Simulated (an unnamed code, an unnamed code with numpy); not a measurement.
# Band extrema and thermoelectric coefficients of Ge (3C polytype, cell built by hand), part 2 of 2

Wanted: the gap, valleys, effective masses and constant-relaxation-time transport of Ge (3C polytype, cell built by hand).

unnamed code; DFT r2SCAN, scalar-relativistic, plane waves, PAW; PAW set soft_1.

So far, gap on the ground-state mesh (eV): step 2 (a first look on a coarse mesh) 0.449; step 3 (relaxing cell and atoms, k-mesh 10×10×10, smearing width 0.02 eV) 0.365. The relaxed cell has a = 5.673 Å (conventional setting).

## Step 6: Locating the extrema

An extremum need not lie on a mesh point. Small steps around each candidate give slope and curvature, and a Newton step moves towards the true extremum.

input.yaml reads:

```yaml
crystal:
  lattice:
    - [0.0, 2.836398164, 2.836398164]
    - [2.836398164, 0.0, 2.836398164]
    - [2.836398164, 2.836398164, 0.0]
  atoms:
    - { symbol: Ge, position: [0.75, 0.75, 0.75] }
    - { symbol: Ge, position: [0.5, 0.5, 0.5] }
kpoints:
  mp_grid: { grid: [10, 10, 10] }
hamiltonian:
  xc: r2scan
  pseudopotentials: { kind: paw, paw: { folder: soft_1 } }
scf:
  occupations: { method: gaussian, width: 0.01 }
  n_extra_bands: 8
output:
  eigenvalues: true
  eigenstates:
    kpoints:
      - [0.0, 0.388888889, 0.388888889]
      - [0.0, 0.41294515, 0.41294515]
      - [0.024056261, 0.388888889, 0.41294515]
      - [0.024056261, 0.41294515, 0.388888889]
      - [0.017010345, 0.405899234, 0.42290958]
      - [-0.017010345, 0.405899234, 0.388888889]
      - [0.017010345, 0.42290958, 0.405899234]
      - [-0.017010345, 0.388888889, 0.405899234]
      - [0.034020691, 0.405899234, 0.405899234]
      - [0.0, 0.371878543, 0.405899234]
      - [0.0, 0.364832628, 0.364832628]
      - [-0.024056261, 0.388888889, 0.364832628]
      - [-0.024056261, 0.364832628, 0.388888889]
      - [-0.017010345, 0.371878543, 0.354868198]
      - [0.017010345, 0.371878543, 0.388888889]
      - [-0.017010345, 0.354868198, 0.371878543]
      - [0.017010345, 0.388888889, 0.371878543]
      - [-0.034020691, 0.371878543, 0.371878543]
      - [0.0, 0.405899234, 0.371878543]
checkpoint:
  read: start.run
  write: ck
  compress: false
  write_wavefunctions: false
  write_every: 100000
```

Launch:

```bash
> dft run input.yaml --threads 4 --pin off --max-ram 9216MiB --backend cpu --events-out ev --progress --plain --runs-dir out
```

Numbers of over 12 decimals in the logs are rounded to 6 here.

The program printed:

```text
[...]
Crystal: 2 atoms, lattice volume = 45.639 Å³
Basis set: ecut = 500 eV, 1139 PW (Γ), exchange–correlation on 120×120×120 points (64 copies of the dense FFT grid, shifted against one another)
Bands: 22, of which v1, the nominal top of the filled ones, is band 14 counted from 1 (13 counted from 0)
Symmetry: 48 space group operations
[...]
k-points: 47 of 1000
[...]
SCF iter   2: F=-8605.828685 eV  HF=-8605.828685 eV  |F-HF|=8.73e-11  |Δ(HF+E_count)|=   3.15e-8  Δρ=2.60e-7  dr2=1.64e-11  dr2_τ=8.85e-13  ethr=1.00e-12  ⟨swp⟩=4.5  Hψ=3464  notcnv=0
SCF 1 converged in 2 iterations: F = -8605.828685 eV  dr2 = 1.64e-11
[...]
SCF converged after 2 iterations
Free energy (F): -8605.828685 eV
[...]
Internal energy: -8605.828685 eV  (E = F + TS)
E sigma→0 (E₀):  -8605.828685 eV
Fermi energy:    8.422908 eV
[...]
--- Band table (eV; the first three rows and the last of 47) ---
  k-point 0: bands = [... 10 lower, -4.9928, 8.2404, 8.2404, 8.2404, 8.6051, 10.9650, 10.9650, 10.9650, ... 4 higher]
  k-point 1: bands = [... 10 lower, -4.8657, 6.4167, 8.0017, 8.0017, 9.5160, 11.2856, 11.2856, 11.6254, ... 4 higher]
  k-point 2: bands = [... 10 lower, -4.4913, 4.3805, 7.5413, 7.5413, 9.3473, 11.8782, 11.8782, 13.3541, ... 4 higher]
  k-point 46: bands = [... 10 lower, -0.8471, -0.8471, 4.2922, 4.2922, 11.9252, 11.9252, 14.3763, 14.3763, ... 4 higher]
```

The job ended after 3.2 s (4 threads of Intel Xeon at 2.50GHz (Skylake/Cascade Lake), shared host; peak memory 0.46 GiB).

## Step 7: Locating the extrema

input.yaml, the sections that differ from step 6:

```yaml
output:
  eigenvalues: true
  eigenstates:
    kpoints:
      - [0.0, 0.401413067, 0.401413067]
      - [0.0, 0.409431821, 0.409431821]
      - [0.008018754, 0.401413067, 0.409431821]
      - [0.008018754, 0.409431821, 0.401413067]
      - [0.005670115, 0.407083183, 0.412753298]
      - [-0.005670115, 0.407083183, 0.401413067]
      - [0.005670115, 0.412753298, 0.407083183]
      - [-0.005670115, 0.401413067, 0.407083183]
      - [0.01134023, 0.407083183, 0.407083183]
      - [0.0, 0.395742952, 0.407083183]
      - [0.0, 0.393394314, 0.393394314]
      - [-0.008018754, 0.401413067, 0.393394314]
      - [-0.008018754, 0.393394314, 0.401413067]
      - [-0.005670115, 0.395742952, 0.390072837]
      - [0.005670115, 0.395742952, 0.401413067]
      - [-0.005670115, 0.390072837, 0.395742952]
      - [0.005670115, 0.401413067, 0.395742952]
      - [-0.01134023, 0.395742952, 0.395742952]
      - [0.0, 0.407083183, 0.395742952]
# crystal, kpoints, hamiltonian, scf, checkpoint: as in step 6
```

The program printed:

```text
[...]
Crystal: 2 atoms, lattice volume = 45.639 Å³
Basis set: ecut = 500 eV, 1139 PW (Γ), exchange–correlation on 120×120×120 points (64 copies of the dense FFT grid, shifted against one another)
Bands: 22, of which v1, the nominal top of the filled ones, is band 14 counted from 1 (13 counted from 0)
Symmetry: 48 space group operations
[...]
k-points: 47 of 1000
[...]
--- Band table (eV; the first three rows and the last of 47) ---
  k-point 0: bands = [... 10 lower, -4.9928, 8.2404, 8.2404, 8.2404, 8.6051, 10.9650, 10.9650, 10.9650, ... 4 higher]
  k-point 1: bands = [... 10 lower, -4.8657, 6.4167, 8.0017, 8.0017, 9.5160, 11.2856, 11.2856, 11.6254, ... 4 higher]
  k-point 2: bands = [... 10 lower, -4.4913, 4.3805, 7.5413, 7.5413, 9.3473, 11.8782, 11.8782, 13.3541, ... 4 higher]
  k-point 46: bands = [... 10 lower, -0.8471, -0.8471, 4.2922, 4.2922, 11.9252, 11.9252, 14.3763, 14.3763, ... 4 higher]
[key lines of the parts left out:]
SCF converged after 2 iterations
Free energy (F): -8605.828685 eV
Fermi energy:    8.422908 eV
```

Elapsed: 3.4 s, on 4 threads; peak memory 0.45 GiB; 9.7 s of CPU time.

## Step 8: Curvature at the band edges

The curvature is taken from levels at small steps around each extremum, in 13 directions and at two step lengths.

input.yaml, the sections that differ from step 7:

```yaml
output:
  eigenvalues: true
  eigenstates:
    kpoints:
      - [0.0, 0.0, 0.0]
      - [0.0, 0.003611414, 0.003611414]
      - [0.003611414, 0.0, 0.003611414]
      - [0.003611414, 0.003611414, 0.0]
      - [0.002553656, 0.002553656, 0.005107311]
      - [-0.002553656, 0.002553656, 0.0]
      - [0.002553656, 0.005107311, 0.002553656]
      - [-0.002553656, 0.0, 0.002553656]
      [... 204 more points cut here ...]
# crystal, kpoints, hamiltonian, scf, checkpoint: as in step 7
```

The program printed:

```text
[...]
Crystal: 2 atoms, lattice volume = 45.639 Å³
Basis set: ecut = 500 eV, 1139 PW (Γ), exchange–correlation on 120×120×120 points (64 copies of the dense FFT grid, shifted against one another)
Bands: 22, of which v1, the nominal top of the filled ones, is band 14 counted from 1 (13 counted from 0)
Symmetry: 48 space group operations
[...]
k-points: 47 of 1000
[...]
SCF iter   2: F=-8605.828685 eV  HF=-8605.828685 eV  |F-HF|=8.73e-11  |Δ(HF+E_count)|=   3.15e-8  Δρ=2.60e-7  dr2=1.64e-11  dr2_τ=8.85e-13  ethr=1.00e-12  ⟨swp⟩=4.5  Hψ=3464  notcnv=0
SCF 1 converged in 2 iterations: F = -8605.828685 eV  dr2 = 1.64e-11
[...]
SCF converged after 2 iterations
Free energy (F): -8605.828685 eV
[...]
Internal energy: -8605.828685 eV  (E = F + TS)
E sigma→0 (E₀):  -8605.828685 eV
Fermi energy:    8.422908 eV
[...]
--- Band table (eV; the first three rows and the last of 47) ---
  k-point 0: bands = [... 10 lower, -4.9928, 8.2404, 8.2404, 8.2404, 8.6051, 10.9650, 10.9650, 10.9650, ... 4 higher]
  k-point 1: bands = [... 10 lower, -4.8657, 6.4167, 8.0017, 8.0017, 9.5160, 11.2856, 11.2856, 11.6254, ... 4 higher]
  k-point 2: bands = [... 10 lower, -4.4913, 4.3805, 7.5413, 7.5413, 9.3473, 11.8782, 11.8782, 13.3541, ... 4 higher]
  k-point 46: bands = [... 10 lower, -0.8471, -0.8471, 4.2922, 4.2922, 11.9252, 11.9252, 14.3763, 14.3763, ... 4 higher]
```

Elapsed: 7.6 s, on 4 threads; peak memory 0.48 GiB; 27 s of CPU time.

This step gave:

- gap: 0.3647 eV
- least direct gap at the extrema: 0.3647 eV

Principal masses from central differences at 0.008 and 0.03 1/Å; none where several bands meet, where no mass tensor could be fitted or where the gap at the point is too small for a parabola. Band extrema:

```tsv
band	point	k1	k2	k3	valleys in the zone	degeneracy	E - E_VBM (eV)	direct gap there (eV)	m1 (m_e)	m2 (m_e)	m3 (m_e)	DOS mass of one valley (m_e)	conductivity mass (m_e)	non-parabolicity (1/eV)
conduction	Γ	0	0	0	1	1	0.3647	0.3647	0.0174	0.0174	0.0174	0.0174	0.0174	2.7
conduction	L	0	0	-0.5	4	1	0.4391	1.908	0.0793	0.0793	1.66	0.218	0.116	0.5
conduction	Γ-X 0.80	0	0.4017	0.4017	6	1	0.7909	3.812	0.185	0.185	0.907	0.314	0.252	-
valence	Γ	0	0	0	1	3	0	0.3647	-	-	-	-	-	-
```

Cartesian directions of the cell. Directional masses, by row:

```tsv
band	point	branch from the edge	offset from the edge (eV)	m along 100 (m_e)	m along 010 (m_e)	m along 001 (m_e)	m along 110 (m_e)	m along 101 (m_e)	m along 011 (m_e)	m along 111 (m_e)
conduction	Γ	1	0	0.0174	0.0174	0.0174	0.0174	0.0174	0.0174	0.0174
conduction	L	1	0	0.116	0.116	0.116	0.217	0.0793	0.0793	0.0886
conduction	Γ-X 0.80	1	0	0.908	0.185	0.185	0.307	0.307	0.185	0.252
valence	Γ	1	0	0.212	0.212	0.212	1.55	1.55	1.55	0.498
valence	Γ	2	0	0.212	0.212	0.212	0.212	0.212	0.212	0.498
valence	Γ	3	0	0.0172	0.0172	0.0172	0.0162	0.0162	0.0162	0.0158
```

Band alignment, in eV, zero at the valence-band maximum:

```tsv
	energy (eV)
conduction Γ	0.36
conduction L	0.44
conduction Γ-X 0.80	0.79
valence Γ	0.00
valence Γ	0.00
valence Γ	0.00
```

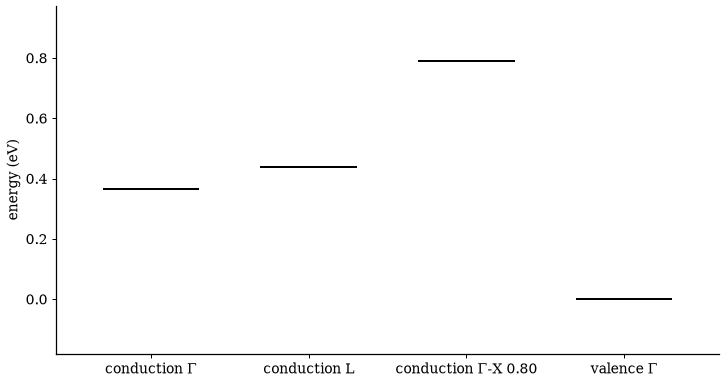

Band alignment.

The refined gap is 0.365 eV, within a few meV of the value on the ground-state mesh. The valence top is threefold here, which spin–orbit coupling would split.

## Step 9: Boltzmann transport at constant relaxation time

Boltzmann transport with one relaxation time: doping only moves the chemical potential, and τ drops out of the Seebeck and Hall coefficients.

This step: DFT r2SCAN, scalar-relativistic, plane waves, PAW; PAW set soft_1 (unnamed code with numpy post-processing).

Numbers from this step:

```yaml
hole_density_of_states_mass_at_300_k: 0.689 m_e, all valleys
electron_density_of_states_mass_at_300_k: 0.0968 m_e, all valleys; rough where light
gap_used: 0.3647 eV
```

Rigid bands, constant relaxation time; rows that the mesh does not resolve are left out; x, y and z agree. Transport, by row, the first 40 of 42 rows:

```tsv
T (K)	doping (cm^-3, + holes)	mu - E_VBM (eV)	S x (uV/K)	sigma/tau x (1/(Ω m s))	kappa_e/tau x (W/(m K s))	S² sigma/tau x (W/(m K² s))	R_H, B along z (cm³/C)	Lorenz number (1e-8 V²/K²)	conductivity mass (m_e)	minority/majority carriers	mean S with tau ~ 1/DOS (uV/K)
300	-1.00e21	0.9082	-30.9	1.52e20	1.13e15	1.45e11	-0.00554	2.49	0.186	7.90e-18	2.8
300	-3.00e20	0.7024	-37	5.98e19	4.33e14	8.17e10	-0.0183	2.41	0.141	7.60e-14	-14.1
300	1.00e17	0.1283	664.7	1.01e16	9.91e10	4.47e9	88.9	3.26	0.279	8.10e-4	515.1
300	1.00e18	0.0682	471.9	1.01e17	7.22e11	2.25e10	9	2.38	0.279	7.90e-6	396.1
300	3.00e18	0.0384	378.7	3.06e17	2.18e12	4.38e10	2.99	2.38	0.277	8.30e-7	303.1
300	1.00e19	0.0028	280.2	1.04e18	7.43e12	8.18e10	0.875	2.38	0.271	6.30e-8	203.4
300	3.00e19	-0.0368	201.1	3.25e18	2.26e13	1.31e11	0.268	2.31	0.26	4.50e-9	125.9
300	1.00e20	-0.0965	124	1.18e19	7.07e13	1.81e11	0.0693	2	0.239	1.40e-10	87.4
300	3.00e20	-0.1929	55.6	3.61e19	2.39e14	1.11e11	0.0193	2.21	0.234	1.10e-12	40.2
300	1.00e21	-0.412	23.5	1.01e20	7.36e14	5.55e10	0.00546	2.43	0.28	6.80e-17	8.4
600	-1.00e21	0.8938	-59.4	1.50e20	2.21e15	5.28e11	-0.00552	2.46	0.188	1.40e-9	8.8
600	-3.00e20	0.6878	-81.9	5.79e19	8.22e14	3.88e11	-0.0185	2.37	0.146	2.60e-7	-27.7
600	-1.00e20	0.5494	-135.6	2.16e19	2.73e14	3.97e11	-0.0575	2.11	0.13	1.10e-5	-82.8
600	-3.00e19	0.4518	-217.8	6.93e18	8.36e13	3.29e11	-0.202	2.01	0.122	2.50e-4	-105.8
600	-1.00e19	0.384	-300.5	2.40e18	3.15e13	2.17e11	-0.633	2.18	0.118	0.0027	-132.1
600	-3.00e18	0.3191	-380.6	7.68e17	1.82e13	1.11e11	-2.05	3.95	-	0.031	-202.8
600	-1.00e18	0.2708	-377.3	3.34e17	2.47e13	4.76e10	-4.29	12.3	-	0.2	-263.7
600	-1.00e17	0.2332	-213.4	2.07e17	3.61e13	9.41e9	-4.7	29.1	-	0.83	-285.2
600	1.00e17	0.2238	-138.8	1.93e17	3.83e13	3.72e9	-4.05	33	-	0.84	-280.3
600	1.00e18	0.1863	200.6	2.01e17	3.69e13	8.10e9	0.304	30.5	-	0.2	-176.2
600	3.00e18	0.1386	399	3.74e17	2.26e13	5.95e10	1.72	10.1	-	0.032	126.4
600	1.00e19	0.0755	367	1.14e18	1.84e13	1.54e11	0.685	2.69	0.247	0.0029	273
600	3.00e19	0.0123	281.6	3.44e18	3.92e13	2.73e11	0.228	1.9	0.246	2.80e-4	219.9
600	1.00e20	-0.0708	184.5	1.17e19	1.27e14	3.98e11	0.0644	1.82	0.241	1.70e-5	142.2
600	3.00e20	-0.1825	102.6	3.48e19	4.16e14	3.66e11	0.0196	1.99	0.243	6.60e-7	73.4
600	1.00e21	-0.405	49.6	1.00e20	1.41e15	2.46e11	0.00534	2.35	0.282	2.70e-9	21.3
900	-1.00e21	0.8709	-88	1.45e20	3.19e15	1.12e12	-0.00556	2.45	0.195	1.20e-6	1.2
900	-3.00e20	0.66	-125.1	5.47e19	1.17e15	8.55e11	-0.0188	2.37	0.155	6.20e-5	-48.5
900	-1.00e20	0.5142	-187.3	2.03e19	4.07e14	7.11e11	-0.0578	2.23	0.139	0.0012	-114.4
900	-3.00e19	0.396	-266.9	6.56e18	1.73e14	4.67e11	-0.191	2.93	0.131	0.018	-174.3
900	-1.00e19	0.3133	-291.1	2.70e18	1.83e14	2.29e11	-0.438	7.53	-	0.14	-211.4
900	-3.00e18	0.2616	-212.6	1.69e18	2.48e14	7.66e10	-0.534	16.3	-	0.51	-210.1
900	-1.00e18	0.244	-154.6	1.52e18	2.71e14	3.63e10	-0.484	19.8	-	0.8	-195.5
900	-1.00e17	0.2359	-122.5	1.46e18	2.79e14	2.20e10	-0.441	21.2	-	0.98	-185.2
900	1.00e17	0.2341	-115	1.46e18	2.81e14	1.92e10	-0.43	21.4	-	0.98	-182.6
900	1.00e18	0.2261	-79.7	1.42e18	2.87e14	9.00e9	-0.372	22.5	-	0.8	-170
900	3.00e18	0.2086	2.3	1.39e18	2.92e14	7070000	-0.218	23.4	-	0.51	-136.4
900	1.00e19	0.1577	209.1	1.68e18	2.47e14	7.36e10	0.168	16.3	-	0.14	8.9
900	3.00e19	0.078	292	3.61e18	1.55e14	3.08e11	0.18	4.76	0.239	0.019	189.4
900	1.00e20	-0.0308	223.8	1.14e19	2.08e14	5.73e11	0.0608	2.02	0.247	0.0015	173.1
```

Mean of the diagonal. Table of Seebeck coefficient by p-type doping:

```tsv
p-type doping (cm^-3)	300 K (μV/K)	600 K (μV/K)	900 K (μV/K)
1.0e17	665	-139	-115
1.0e18	472	201	-79.7
3.0e18	379	399	2.3
1.0e19	280	367	209
3.0e19	201	282	292
1.0e20	124	184	224
3.0e20	55.6	103	141
1.0e21	23.5	49.6	74.1
```

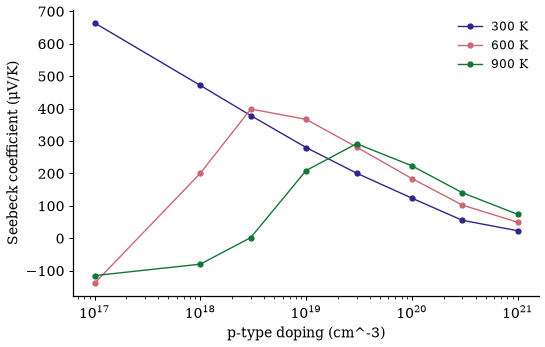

Seebeck coefficient against p-type doping.

Table of density of states by energy, zero at the valence-band maximum; read off at these points:

```tsv
energy (eV)	density of states (states/eV/cell)
-1.40	0.782
-1.20	0.572
-1.00	0.471
-0.80	0.317
-0.60	0.268
-0.40	0.207
-0.20	0.116
0.00	0.008
0.20	0
0.40	0.001
0.60	0.0860
0.80	0.116
1.00	0.344
1.20	0.592
1.40	0.792
1.50	1.01
1.56	1.10
1.60	1.08
1.80	1.27
```

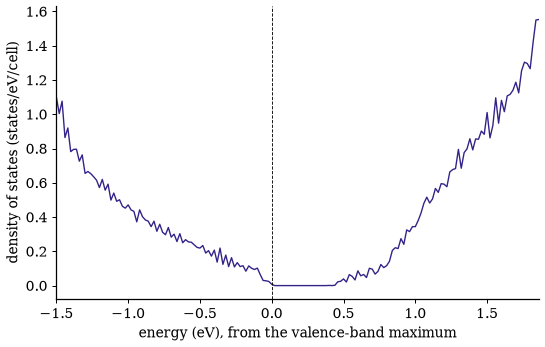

Density of states against energy.

The hot, lightly doped rows show conduction by both carriers. Its onset is set by the gap, which a semilocal level does not get right.

Settings: bands on 18×18×18 points, 1247 star functions (5 a point), sums on 108×108×108; no shift of the gap.

The thermal density-of-states mass of electrons, 0.097 mₑ, differs from 0.017 mₑ from the curvature and the valley count: further valleys within a few kT add their states.

## Step 10: Summary of results

```json
{
  "gap": "0.365 eV, direct",
  "valence-band maximum": "Γ",
  "conduction-band minimum": "Γ",
  "electron masses (mₑ)": "0.0174, 0.0174, 0.0174",
  "hole masses along [100], from the top branch down (mₑ)": "0.212, 0.212, 0.0172",
  "hole masses along [111], from the top branch down (mₑ)": "0.498, 0.498, 0.0158",
  "Seebeck coefficient at 300 K, p-type 1e19 cm⁻³ (x, y, z)": "280, 280, 280 µV/K"
}
```

**Reading.** Ge (3C polytype, cell built by hand) has a direct gap of 0.36 eV at this level, from Γ to Γ, with conductivity masses of 0.017 mₑ (from the curvature) for electrons and 0.28 mₑ (thermal average) for holes. The conduction valley is nearly isotropic. It turns non-parabolic quickly (2.7 per eV), so the mass rises with filling. A second conduction valley lies only 0.074 eV higher and fills at high doping or temperature. The valence top is 3-fold degenerate, so holes have several branches whose masses depend on direction. Spin–orbit coupling, left out here, would split a branch off, which lowers the hole density of states and the p-type Seebeck coefficient. At low doping and high temperature, carriers excited across this gap cut the Seebeck coefficient and raise the Lorenz number. In a two-band k·p picture mₑ/m* = 1 + E_P/E_g, which gives a Kane energy of 21 eV: the mass scales with the gap, so a level that opens the gap makes the electrons heavier. Between 1e17 and 1e18 cm⁻³ the Seebeck coefficient of holes falls by 193 µV/K, the (k/e) ln 10 = 198 µV/K a decade of a non-degenerate gas. At 300 K and 1e18 cm⁻³ the holes give a Lorenz number of 2.38e-8 V²/K², against 1.86e-8 for one parabolic band: non-parabolic or further bands raise it, and so does an edge that the interpolation resolves poorly, so the value is rough. Semilocal functionals usually give gaps that are too small, and light masses that are too light along with them. Spin–orbit coupling is left out, which can shift and split bands of the heavier elements. The PAW files were made for PBE, whichever functional acts on the valence electrons. The cell was built by hand with ideal stacking and relaxed free-standing, without a substrate.

Calculation against experiment:

| quantity | measured | r2SCAN |
| --- | --- | --- |
| lattice constant a (Å) | 5.657 | 5.673 (+0.3 %) |
| band gap (direct gap) (eV) | 0.807 | 0.36 (-0.44 eV) |

Measured values from pmc:5171917 (2016) and arxiv:2109.02782 (2021).

**Verdict.** The lattice constant a is off by +0.3 %: good agreement. The band gap is off by -0.44 eV: a clear miss. Local and semilocal functionals usually give gaps below the measured ones. An optical gap can lie under the band gap by the exciton's binding. Zero-point and thermal motion shift the measured gap. The grades are ours: good and fair within 0.7 and 1.5 % for the lattice constant a. Zero-point motion and thermal expansion are not in the computed lattice constants.

[Launcher and loader lines and one remark on files are left out of these logs.]

[Logs are printed without paths, hosts, clocks, repeated set-up lines and the standing remarks that a program may print on its own settings, such as how far it seeks lower states.]

[Hosts, paths, dates, database ids (printed as entryN), source tags and the programs' standing remarks are cut or masked in the printed files.]
